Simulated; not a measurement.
# V_P (+3) in a 54-atom cell of BP (F-43m)

Aim: the structure, spin and electronic states of V_P in BP (F-43m) with charge +3. The model is a cell of 54 host atoms with 1 P taken out.

Program: an electronic-structure code. Level of theory: plane-wave PAW DFT, r2SCAN; relaxation and single points of a defect supercell at fixed charge in a uniform background. Results are calculated unless marked as measured.

**1. The structure**

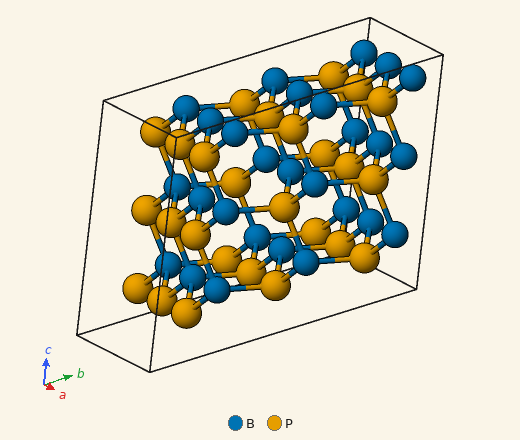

The cell as given, slightly off an axis (boron blue, phosphorus orange).

The cell holds 53 atoms: 27 B and 26 P. Its edges and angles: a = 9.479 Å, b = 9.479 Å, c = 9.479 Å, α = 60.0°, β = 60.0°, γ = 60.0°. It derives from BP (space group F-43m). Nearest the centre at fractional (0.250, 0.583, 0.583): B34 at 1.93 Å, B28 at 1.93 Å, B16 at 1.93 Å, B32 at 1.93 Å, P15 at 3.16 Å, P25 at 3.16 Å, P21 at 3.16 Å, P6 at 3.16 Å. The cell carries charge +3.

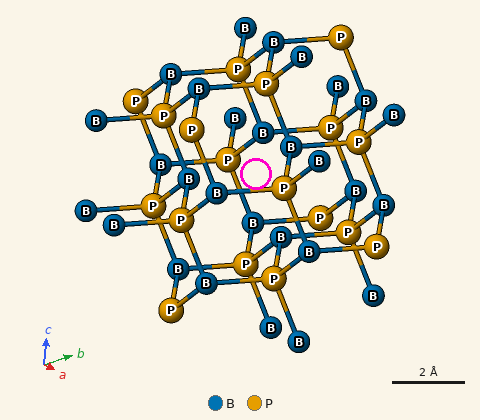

The atoms within 5 Å of the centre. A ring marks the centre wherever it is empty.

The host's dielectric constants go in as inputs: 9.31 for the electrons alone, 9.42 with the ions, computed on the host (DFPT, PBEsol, on the r2SCAN cell), and a cell off the functional's own equilibrium shifts the ionic part.

The relaxed host is scaled by −1.5 % along all axes; the dielectric constants are those of the unstrained host.

The cell's shortest repeat is 9.5 Å.

Spin is on, and the cell's moment is fixed at 2 μB.

**2. Geometry, r2SCAN**

Each atom starts 0.05 Å or so off its site in a random direction: a symmetric start keeps its symmetry, and would miss off-centre moves and Jahn–Teller distortions. Forces are taken on a 2×2×2 shifted mesh. The cell holds 3 electrons fewer than the neutral one, with a uniform background that keeps it neutral on the whole. The moment is locked at 2 μB to get this spin state; other moments, where tried, are runs of their own.

qp3_M2.relax/input.yaml reads:

```yaml
crystal:
  lattice:
    - [0.0, 6.70248788, 6.70248788]
    - [6.70248788, 0.0, 6.70248788]
    - [6.70248788, 6.70248788, 0.0]
  atoms:
    - { symbol: B, position: [0.0, 0.0, 0.0] }
    - { symbol: P, position: [0.25, 0.25, 0.25] }
    - { symbol: B, position: [0.0, 0.0, 0.33333333] }
    - { symbol: P, position: [0.25, 0.25, 0.58333333] }
    - { symbol: B, position: [0.0, 0.0, 0.66666667] }
    - { symbol: P, position: [0.25, 0.25, 0.91666667] }
    - { symbol: B, position: [0.0, 0.33333333, 0.0] }
    - { symbol: P, position: [0.25, 0.58333333, 0.25] }
    - { symbol: B, position: [0.0, 0.33333333, 0.33333333] }
    - { symbol: B, position: [0.0, 0.33333333, 0.66666667] }
    - { symbol: P, position: [0.25, 0.58333333, 0.91666667] }
    - { symbol: B, position: [0.0, 0.66666667, 0.0] }
    - { symbol: P, position: [0.25, 0.91666667, 0.25] }
    - { symbol: B, position: [0.0, 0.66666667, 0.33333333] }
    - { symbol: P, position: [0.25, 0.91666667, 0.58333333] }
    - { symbol: B, position: [0.0, 0.66666667, 0.66666667] }
    - { symbol: P, position: [0.25, 0.91666667, 0.91666667] }
    - { symbol: B, position: [0.33333333, 0.0, 0.0] }
    - { symbol: P, position: [0.58333333, 0.25, 0.25] }
    - { symbol: B, position: [0.33333333, 0.0, 0.33333333] }
    - { symbol: P, position: [0.58333333, 0.25, 0.58333333] }
    - { symbol: B, position: [0.33333333, 0.0, 0.66666667] }
    - { symbol: P, position: [0.58333333, 0.25, 0.91666667] }
    - { symbol: B, position: [0.33333333, 0.33333333, 0.0] }
    - { symbol: P, position: [0.58333333, 0.58333333, 0.25] }
    - { symbol: B, position: [0.33333333, 0.33333333, 0.33333333] }
    - { symbol: P, position: [0.58333333, 0.58333333, 0.58333333] }
    - { symbol: B, position: [0.33333333, 0.33333333, 0.66666667] }
    - { symbol: P, position: [0.58333333, 0.58333333, 0.91666667] }
    - { symbol: B, position: [0.33333333, 0.66666667, 0.0] }
    - { symbol: P, position: [0.58333333, 0.91666667, 0.25] }
    - { symbol: B, position: [0.33333333, 0.66666667, 0.33333333] }
    - { symbol: P, position: [0.58333333, 0.91666667, 0.58333333] }
    - { symbol: B, position: [0.33333333, 0.66666667, 0.66666667] }
    - { symbol: P, position: [0.58333333, 0.91666667, 0.91666667] }
    - { symbol: B, position: [0.66666667, 0.0, 0.0] }
    - { symbol: P, position: [0.91666667, 0.25, 0.25] }
    - { symbol: B, position: [0.66666667, 0.0, 0.33333333] }
    - { symbol: P, position: [0.91666667, 0.25, 0.58333333] }
    - { symbol: B, position: [0.66666667, 0.0, 0.66666667] }
    - { symbol: P, position: [0.91666667, 0.25, 0.91666667] }
    - { symbol: B, position: [0.66666667, 0.33333333, 0.0] }
    - { symbol: P, position: [0.91666667, 0.58333333, 0.25] }
    - { symbol: B, position: [0.66666667, 0.33333333, 0.33333333] }
    - { symbol: P, position: [0.91666667, 0.58333333, 0.58333333] }
    - { symbol: B, position: [0.66666667, 0.33333333, 0.66666667] }
    - { symbol: P, position: [0.91666667, 0.58333333, 0.91666667] }
    - { symbol: B, position: [0.66666667, 0.66666667, 0.0] }
    - { symbol: P, position: [0.91666667, 0.91666667, 0.25] }
    - { symbol: B, position: [0.66666667, 0.66666667, 0.33333333] }
    - { symbol: P, position: [0.91666667, 0.91666667, 0.58333333] }
    - { symbol: B, position: [0.66666667, 0.66666667, 0.66666667] }
    - { symbol: P, position: [0.91666667, 0.91666667, 0.91666667] }
  host:
    repeats: [3, 3, 3]
    atoms:
      - { symbol: B, position: [0.0, 0.0, 0.0] }
      - { symbol: P, position: [0.75, 0.75, 0.75] }
total_charge: 3
basis:
  ecutwfc: 500
  xc_grid: 2
hamiltonian:
  xc: r2scan
  pseudopotentials: { kind: paw, paw: { folder: soft_1 } }
kpoints:
  mp_grid: { grid: [2, 2, 2], shift: [0.5, 0.5, 0.5] }
magnetization:
  spin_polarized: true
  initial_magnetization: 2
  spin_locking: { lock_magnetization: hard }
scf:
  occupations: { method: fixed }
  max_iter: 60
output:
  forces: true
  charged_corrections:
    epsilon: 9.31
    static_epsilon: 9.42
    defect_position: [0.25, 0.583333, 0.583333]
relax:
  f_tol: 0.02
  max_steps: 80
  random_displacement: { amplitude: 0.05, seed: 747 }
checkpoint:
  write: "../qp3_M2.relax.run"
  compress: false
  write_wavefunctions: true
  write_every: 100000
```

On the command line:

```console
$ dft run input.yaml --threads 4 --pin off --max-ram 7536MiB --backend cpu --events-out ev --progress --plain --runs-dir out
```

Numbers of over 12 decimals in the logs are rounded to 6 here.

Log:

```text
[... repeated set-up lines and file paths are left out, and long positions are rounded to six places ...]
Warning: This run holds its total moment fixed (magnetization.spin_locking.lock_magnetization: hard) and mixes its density by anderson or broyden (scf.mixing.algorithm, typed or taken by auto). [...]
Engine: dft, aarch64-unknown-linux-gnu
Pseudopotentials: kind: paw
Pseudopotential: B, paw, valence charge 3, recommended cutoff 500 eV (meta_gga), soft_1/B.paw
Pseudopotential: P, paw, valence charge 5, recommended cutoff 500 eV (meta_gga), soft_1/P.paw
Functional definition: r2SCAN
  parameter k0 = 0.174
  parameter k1 = 0.065
  parameter a1 = 4.9479
  exchange = r2scan_x(k0 = k0, k1 = k1, a1 = a1)
  correlation = r2scan_c
Crystal: 53 atoms, lattice volume = 602.196 Å³
Basis set: ecut = 500 eV, 15353 PW (Γ), exchange–correlation on 144×144×144 points (8 copies of the dense FFT grid, shifted against one another)
Bands: 158, of which v1, the nominal top of the filled ones, is band 104 counted from 1 (103 counted from 0)
Symmetry: 1 space group operations
k-points: 4 of 8 (time reversal used)
Non-local potential: B, projectors of the file, l = 0: 2, l = 1: 2, l = 2: 1
Non-local potential: P, projectors of the file, l = 0: 2, l = 1: 2, l = 2: 1
PAW form: soft (Blöchl's): semilocal exchange-correlation on the pseudo side does not see the compensation charge
PAW frozen core: B, regenerated for the run's functional (the file was generated under x = pbe(κ = 0.804, μ = 0.219515), c = pbe(β = 0.066725))
PAW frozen core: P, regenerated for the run's functional (the file was generated under x = pbe(κ = 0.804, μ = 0.219515), c = pbe(β = 0.066725))
PAW one-centre angular grid: B, 302 points (default); XC on 223 of its mesh's 2233 points in the sphere
PAW one-centre angular grid: P, 302 points (default); XC on 160 Gauss nodes
Initial density: superposition of atomic densities (chi_scale 0.1, normalization cell)
Starting moments: Σ|m| = 2 μB on 53 of 53 sites
Initial wavefunctions: pseudopotential atomic-orbital guess
Functional: x = r2scan, c = r2scan; τ floored in thin density (d = 2e-4 eV/Å³)
SCF iter   1: F=—  HF=-24021.995286 eV  |F-HF|=—  |Δ(HF+E_count)|=         —  Δρ=4.55e-2 (↑4.55e-2 ↓4.46e-2)  dr2=5.53e1  dr2_τ=1.42e0  dr2_m=2.07e-2  M=2.000 μB ∫|m|=2.000 μB  β_m=1.20  ethr=3.10e-3  ⟨swp⟩=5.0  Hψ=4466  notcnv=0  defer=394
preconditioner: auto → Resta (q_TF=auto, 2.285 Å⁻¹)  ε∞=4.5  [insulator: Δε(μ)=0.117 eV  Ē_g=11.741 eV  n_scr=112 (ndim 8)  ℏωp=21.8 eV  f_vac=0.000  ε∞_Penn≈4.5]
spin=Collinear: Resta preconditioning applied to the charge; magnetization (m = ρ↑ − ρ↓) channel mixes plain (no charge-response kernel on spin).
SCF iter   2: F=—  HF=-24014.492312 eV  |F-HF|=—  |Δ(HF+E_count)|=    7.50e0  Δρ=3.14e-2 (↑3.14e-2 ↓3.08e-2)  dr2=2.42e1  dr2_τ=5.36e-2  dr2_m=3.06e-3  M=2.000 μB ∫|m|=2.063 μB  β_m=1.20  ethr=3.10e-3  ⟨swp⟩=2.5  Hψ=2066  notcnv=0  defer=414  κ⁻¹=1.0e0(r=1)
SCF iter   3: F=—  HF=-24010.967219 eV  |F-HF|=—  |Δ(HF+E_count)|=    3.53e0  Δρ=1.11e-2 (↑1.09e-2 ↓1.11e-2)  dr2=2.92e0  dr2_τ=1.02e-2  dr2_m=2.23e-3  M=2.000 μB ∫|m|=2.111 μB  β_m=1.20  ethr=3.10e-3  ⟨swp⟩=3.0  Hψ=1748  notcnv=0  defer=414  κ⁻¹=5.5e-2(r=2)
SCF iter   4: F=—  HF=-24010.812035 eV  |F-HF|=—  |Δ(HF+E_count)|=   1.55e-1  Δρ=5.44e-3 (↑5.41e-3 ↓5.44e-3)  dr2=7.99e-1  dr2_τ=2.64e-3  dr2_m=5.07e-4  M=2.000 μB ∫|m|=2.073 μB  β_m=1.20  ethr=1.40e-3  ⟨swp⟩=2.2  Hψ=1356  notcnv=0  defer=414  κ⁻¹=1.4e-2(r=3)
SCF iter   5: F=—  HF=-24010.789208 eV  |F-HF|=—  |Δ(HF+E_count)|=   2.28e-2  Δρ=1.74e-3 (↑1.65e-3 ↓1.74e-3)  dr2=7.11e-2  dr2_τ=3.14e-4  dr2_m=2.58e-4  M=2.000 μB ∫|m|=2.055 μB  β_m=1.20  ethr=3.84e-4  ⟨swp⟩=3.1  Hψ=1709  notcnv=0  defer=415  κ⁻¹=9.1e-4(r=4)
SCF iter   6: F=—  HF=-24010.797758 eV  |F-HF|=—  |Δ(HF+E_count)|=   8.55e-3  Δρ=7.84e-4 (↑7.84e-4 ↓7.83e-4)  dr2=1.31e-2  dr2_τ=9.46e-5  dr2_m=6.70e-5  M=2.000 μB ∫|m|=2.063 μB  β_m=1.20  ethr=3.42e-5  ⟨swp⟩=3.5  Hψ=1730  notcnv=0  defer=416  κ⁻¹=2.7e-4(r=5)
SCF iter   7: F=—  HF=-24010.802242 eV  |F-HF|=—  |Δ(HF+E_count)|=   4.48e-3  Δρ=3.87e-4 (↑3.87e-4 ↓3.65e-4)  dr2=1.80e-3  dr2_τ=4.84e-5  dr2_m=1.28e-5  M=2.000 μB ∫|m|=2.064 μB  β_m=1.20  ethr=6.31e-6  ⟨swp⟩=3.0  Hψ=1724  notcnv=0  defer=416  κ⁻¹=3.1e-5(r=6)
SCF iter   8: F=—  HF=-24010.802883 eV  |F-HF|=—  |Δ(HF+E_count)|=   6.41e-4  Δρ=1.83e-4 (↑1.70e-4 ↓1.83e-4)  dr2=4.47e-4  dr2_τ=9.29e-6  dr2_m=4.29e-6  M=2.000 μB ∫|m|=2.061 μB  β_m=1.20  ethr=8.65e-7  ⟨swp⟩=2.4  Hψ=1851  notcnv=0  defer=416  κ⁻¹=8.2e-6(r=7)
SCF iter   9: F=—  HF=-24010.803108 eV  |F-HF|=—  |Δ(HF+E_count)|=   2.25e-4  Δρ=4.28e-5 (↑4.11e-5 ↓4.28e-5)  dr2=2.78e-5  dr2_τ=2.29e-7  dr2_m=1.92e-6  M=2.000 μB ∫|m|=2.061 μB  β_m=1.20  ethr=2.15e-7  ⟨swp⟩=2.5  Hψ=1743  notcnv=0  defer=416  κ⁻¹=1.3e-6(r=8)
SCF iter  10: F=—  HF=-24010.803127 eV  |F-HF|=—  |Δ(HF+E_count)|=   1.95e-5  Δρ=1.71e-5 (↑1.71e-5 ↓1.56e-5)  dr2=6.10e-6  dr2_τ=1.13e-7  dr2_m=1.13e-7  M=2.000 μB ∫|m|=2.062 μB  β_m=1.20  ethr=4.81e-9  ⟨swp⟩=5.0  Hψ=3634  notcnv=0  κ⁻¹=2.9e-7(r=8)
SCF iter  11: F=—  HF=-24010.803127 eV  |F-HF|=—  |Δ(HF+E_count)|=   7.25e-7  Δρ=8.83e-6 (↑7.92e-6 ↓8.83e-6)  dr2=1.38e-6  dr2_τ=4.05e-8  dr2_m=3.13e-8  M=2.000 μB ∫|m|=2.062 μB  β_m=1.20  ethr=2.93e-9  ⟨swp⟩=4.0  Hψ=3029  notcnv=0  κ⁻¹=6.0e-7(r=8)
SCF iter  12: F=-24010.803126 eV  HF=-24010.803126 eV  |F-HF|=2.55e-8  |Δ(HF+E_count)|=   1.28e-7  Δρ=4.44e-6 (↑3.66e-6 ↓4.44e-6)  dr2=3.57e-7  dr2_τ=7.96e-9  dr2_m=6.05e-9  M=2.000 μB ∫|m|=2.062 μB  ethr=6.63e-10  ⟨swp⟩=3.0  Hψ=2421  notcnv=0
SCF 1 converged in 12 iterations: F = -24010.803126 eV  dr2 = 3.57e-7
  greatest PAW one-centre occupation: 0.768 electrons in one spin orbital (limit 2), on the P atom at site 28 (counted from 0), in its partial waves of l = 0
relax step   1: F+E_penalty+E_count = -24010.80312644 eV  Δ(F+E_penalty+E_count) = +0.000e0 eV  max|allowed force component| = 2.346e0 eV/Å  Δτ_max = 0.0000 Å  (12 SCF iters, dr2 threshold 1.00e-5 eV, accepted)
[... the SCF cycles and remarks between the steps are left out from here to the last step ...]
relax step   2: F+E_penalty+E_count = -24012.41420835 eV  Δ(F+E_penalty+E_count) = -1.611e0 eV  max|allowed force component| = 1.013e0 eV/Å  Δτ_max = 0.1008 Å  (8 SCF iters, dr2 threshold 1.00e-4 eV, accepted)
relax step   3: F+E_penalty+E_count = -24013.02635944 eV  Δ(F+E_penalty+E_count) = -6.122e-1 eV  max|allowed force component| = 3.655e-1 eV/Å  Δτ_max = 0.1794 Å  (9 SCF iters, dr2 threshold 6.41e-5 eV, accepted)
relax step   4: F+E_penalty+E_count = -24013.04747693 eV  Δ(F+E_penalty+E_count) = -2.112e-2 eV  max|allowed force component| = 1.896e-1 eV/Å  Δτ_max = 0.0353 Å  (8 SCF iters, dr2 threshold 1.74e-5 eV, accepted)
relax step   5: F+E_penalty+E_count = -24013.06192481 eV  Δ(F+E_penalty+E_count) = -1.445e-2 eV  max|allowed force component| = 1.161e-2 eV/Å  Δτ_max = 0.0142 Å  (6 SCF iters, dr2 threshold 4.68e-6 eV, accepted)
iter 1 solved again at ethr=7.61e-10 eV; its pass at ethr=3.10e-3 eV (dr2=1.58e-6 eV) is discarded
SCF iter   1: F=—  HF=-24013.061925 eV  |F-HF|=—  |Δ(HF+E_count)|=         —  Δρ=7.66e-6 (↑7.41e-6 ↓7.66e-6)  dr2=1.58e-6  dr2_τ=3.68e-9  dr2_m=7.73e-9  M=2.000 μB ∫|m|=2.113 μB  β_m=1.20  ethr=7.61e-10  ⟨swp⟩=1.0  Hψ=2984  notcnv=0  defer=415
SCF iter   2: F=—  HF=-24013.061925 eV  |F-HF|=—  |Δ(HF+E_count)|=   1.48e-7  Δρ=5.74e-6 (↑5.60e-6 ↓5.74e-6)  dr2=9.03e-7  dr2_τ=1.71e-9  dr2_m=7.89e-10  M=2.000 μB ∫|m|=2.113 μB  β_m=1.20  ethr=7.61e-10  ⟨swp⟩=1.6  Hψ=878  notcnv=0  defer=415  κ⁻¹=1.0e0(r=1)
SCF iter   3: F=—  HF=-24013.061925 eV  |F-HF|=—  |Δ(HF+E_count)|=   2.13e-7  Δρ=1.78e-6 (↑1.78e-6 ↓1.67e-6)  dr2=1.04e-7  dr2_τ=4.90e-10  dr2_m=1.79e-9  M=2.000 μB ∫|m|=2.113 μB  β_m=1.20  ethr=4.34e-10  ⟨swp⟩=2.4  Hψ=1432  notcnv=0  defer=415  κ⁻¹=2.2e-2(r=2)
SCF iter   4: F=—  HF=-24013.061925 eV  |F-HF|=—  |Δ(HF+E_count)|=   2.84e-8  Δρ=8.94e-7 (↑8.76e-7 ↓8.94e-7)  dr2=3.03e-8  dr2_τ=1.45e-10  dr2_m=5.03e-10  M=2.000 μB ∫|m|=2.113 μB  β_m=1.20  ethr=4.81e-11  ⟨swp⟩=4.0  Hψ=2960  notcnv=0  κ⁻¹=2.1e-2(r=3)
SCF iter   5: F=-24013.061925 eV  HF=-24013.061925 eV  |F-HF|=1.70e-9  |Δ(HF+E_count)|=   5.35e-9  Δρ=4.67e-7 (↑4.67e-7 ↓3.96e-7)  dr2=5.00e-9  dr2_τ=2.06e-11  dr2_m=9.44e-11  M=2.000 μB ∫|m|=2.113 μB  ethr=1.46e-11  ⟨swp⟩=3.4  Hψ=2731  notcnv=0
SCF 6 converged in 5 iterations: F = -24013.061925 eV  dr2 = 5.00e-9
relax step   6: F+E_penalty+E_count = -24013.06192520 eV  Δ(F+E_penalty+E_count) = -3.945e-7 eV  max|allowed force component| = 1.167e-2 eV/Å  Δτ_max = 0.0000 Å  (5 SCF iters, accepted)
NSCF: frozen V_eff on 4 k-points
the band table was solved once a step of the walk had ended and its energy, with any forces and stress, was formed, with the checks that follow a solve (7992 applications of the Hamiltonian). They found nothing against the state; [...]
iter 1 solved again at ethr=2.41e-12 eV; its pass at ethr=3.10e-3 eV (dr2=5.01e-9 eV) is discarded
SCF iter   1: F=—  HF=-24013.061925 eV  |F-HF|=—  |Δ(HF+E_count)|=         —  Δρ=4.67e-7 (↑4.67e-7 ↓3.96e-7)  dr2=5.02e-9  dr2_τ=2.06e-11  dr2_m=9.36e-11  M=2.000 μB ∫|m|=2.113 μB  β_m=1.20  ethr=2.41e-12  ⟨swp⟩=1.0  Hψ=3520  notcnv=0
SCF iter   2: F=-24013.061925 eV  HF=-24013.061925 eV  |F-HF|=1.15e-9  |Δ(HF+E_count)|=   1.21e-9  Δρ=3.38e-7 (↑3.38e-7 ↓3.11e-7)  dr2=3.12e-9  dr2_τ=7.61e-12  dr2_m=1.21e-11  M=2.000 μB ∫|m|=2.113 μB  ethr=2.41e-12  ⟨swp⟩=2.6  Hψ=2133  notcnv=0
SCF 7 converged in 2 iterations: F = -24013.061925 eV  dr2 = 3.12e-9
NSCF: frozen V_eff on 4 k-points
the band table was solved once a step of the walk had ended and its energy, with any forces and stress, was formed, with the checks that follow a solve (4775 applications of the Hamiltonian). They found nothing against the state; [...]
SCF converged after 2 iterations
Stability not checked: this state was not tested for a lower state beside it, because the mixer in use, unlike msr1, does not test its closes by its own steps (another_mixer; see scf.mixing.algorithm and scf.lower_state_search)
Magnetization: 2.0000 μB (105.0000 up, 103.0000 down)
Absolute magnetization: 2.1160 μB (∫|ρ↑−ρ↓|, with the PAW one-centre terms)
Spin contamination: 0.0123 ħ² per cell (⟨S²⟩ above its minimum at these occupations)
Per-site moments (μB) at R_I (Å): [(0.019856, 0.792193), (0.00849802, 0.792877), (0.018953, 0.791115), [... 50 left out ...]
Free energy (F): -24013.061925 eV
Harris-Foulkes:  -24013.061925 eV  (|F-HF|=1.15e-9)
Internal energy: -24013.061925 eV  (E = F + TS)
E sigma→0 (E₀):  -24013.061925 eV
Fermi energy:    8.874564 (↑ 8.949979, ↓ 8.517977) eV
--- Per-component energies (eV) ---
  E_band       = 500.678135
  E_kinetic    = 3179.276424
  E_local      = -1804.203421  (includes V_loc(G=0)·N_el)
  E_nonlocal   = 1020.830722
  E_hartree    = 547.349542
  E_xc         = -2653.233497
  E_vxc        = -2850.247782  (∫ρ·V_xc dr)
  E_paw        = -16866.601076  (= ΣΔE_a)
  E_vpaw       = -268.942638  (= ΣTr[D̂ρ^β])
  E_aug_tail   = 0.000008  (compensation charges beyond the density's cutoff)
  E_vtau       = 129.265415  (kinetic-family band-sum trace: ∫τ·v_τ [+ j·A + Jᵃ·Aᵃ] dr)
  E_ewald      = -7433.620788
  E_core_change = -2.859838  (= ΣΔE_core)
  E_smearing   = -0.000000  (= −TS)
  E_closure    = 0.000000  (closes the sum)
  E_deformation_potential = 49.788308  (in the stress; not in F)
  Σ components = -24013.061925   (vs F -24013.061925, Δ=0.00e0)
--- Forces (eV/Å), atoms counted from 1 ---
  atom   1  B      0.00354508     0.00371520     0.00789267
  atom   2  P     -0.00024783    -0.01168206     0.00053115
  [... 3 atoms left out ...]
  atom   6  P     -0.00111304     0.00230490    -0.00428797
  [... 4 atoms left out ...]
  atom  11  P      0.00712493    -0.00215558    -0.01104101
  [... 1 atom left out ...]
  atom  13  P     -0.00093963    -0.00432265     0.00686705
  [... 1 atom left out ...]
  atom  15  P     -0.00747561     0.00384260    -0.01100082
  atom  16  B      0.00479134     0.00383572     0.00136039
  [... 10 atoms left out ...]
  atom  27  P     -0.00630325    -0.00610078    -0.00006552
  atom  28  B      0.00216631     0.00179514    -0.00414862
  [... 3 atoms left out ...]
  atom  32  B     -0.00163008     0.00598480    -0.00316356
  [... 1 atom left out ...]
  atom  34  B      0.00467881    -0.00310543     0.00554715
  [... 16 atoms left out ...]
  atom  51  P     -0.00345570     0.00000297     0.00286541
  [... 2 atoms left out ...]
  max |Σ_I F_I| component: 1.62e-3 eV/Å
--- Charged-cell corrections in eV (Makov–Payne, q = +3.000 e, ε = 9.420) ---
  F (periodic)     = -24013.061925  (uncorrected; the corrections below are reported, never added to it)
  E_corr1          = +2.352738  (monopole, q²α_M/2εL)
  F Makov-Payne    = -24010.709187  (F + E_corr1; no measured alignment; for a localised charge, not one spread in a band: unchecked)
  no potential alignment in this run, which stands beside a crystal: run the host's input off dft write-host-input, and read the two finished runs by dft place-levels (neither reads a slab, a wire or a sheet, whose cell leaves a vacuum)
--- Band table (eV; the first three rows and the last of 8) ---
  k-point 0 ↑: bands = ["-7.0053", "-5.9597", "-5.3282", "-5.3280", [... 150 left out ...] "15.6683", "15.8655", "16.2519", "16.2520"]
  k-point 1 ↑: bands = ["-6.6574", "-6.3019", "-5.9386", "-5.6562", [... 150 left out ...] "15.9619", "15.9832", "16.1037", "16.1341"]
  [... further k-points left out ...]
--- Relaxed structure (6 steps of the walk, 6 accepted, 0 SCFs on fresh bases) ---
  F+E_penalty+E_count = -24013.06192520 eV   max|allowed force component| = 1.167e-2 eV/Å
  atoms:
    - { symbol: B, position: [0.000763, -0.000911, -0.000469] }
    - { symbol: P, position: [0.251634, 0.249483, 0.250049] }
    [... 3 atoms left out ...]
    - { symbol: P, position: [0.249384, 0.251861, 0.918408] }
    [... 4 atoms left out ...]
    - { symbol: P, position: [0.249520, 0.580834, 0.917809] }
    [... 1 atom left out ...]
    - { symbol: P, position: [0.249391, 0.917963, 0.252267] }
    [... 1 atom left out ...]
    - { symbol: P, position: [0.249472, 0.917469, 0.581250] }
    - { symbol: B, position: [-0.027804, 0.675758, 0.676139] }
    [... 10 atoms left out ...]
    - { symbol: P, position: [0.586036, 0.580852, 0.581310] }
    - { symbol: B, position: [0.344338, 0.303685, 0.676146] }
    [... 3 atoms left out ...]
    - { symbol: B, position: [0.344388, 0.675781, 0.303940] }
    [... 1 atom left out ...]
    - { symbol: B, position: [0.343627, 0.674987, 0.675422] }
    [... 16 atoms left out ...]
    - { symbol: P, position: [0.920413, 0.918003, 0.581234] }
    [... 2 atoms left out ...]
```

It took 4.9 min on 4 threads of Arm Neoverse V2, shared host; peak memory 3.3 GiB; 19 min of CPU time.

(Part 1 of 2 ends here.)

[Logs are printed without paths, hosts, clocks, repeated set-up lines and the standing remarks that a program may print on its own settings, such as how far it seeks lower states.]

[Hosts, paths, dates, database ids (printed as entryN), source tags and the programs' standing remarks are cut or masked in the printed files.]

[A defect's name tells the site on which it was built; relaxed atoms can leave that site.]

[For some hosts the program warned that the k-mesh of the response run may be too coarse for force constants and the static dielectric constant; such warnings are not shown here.]
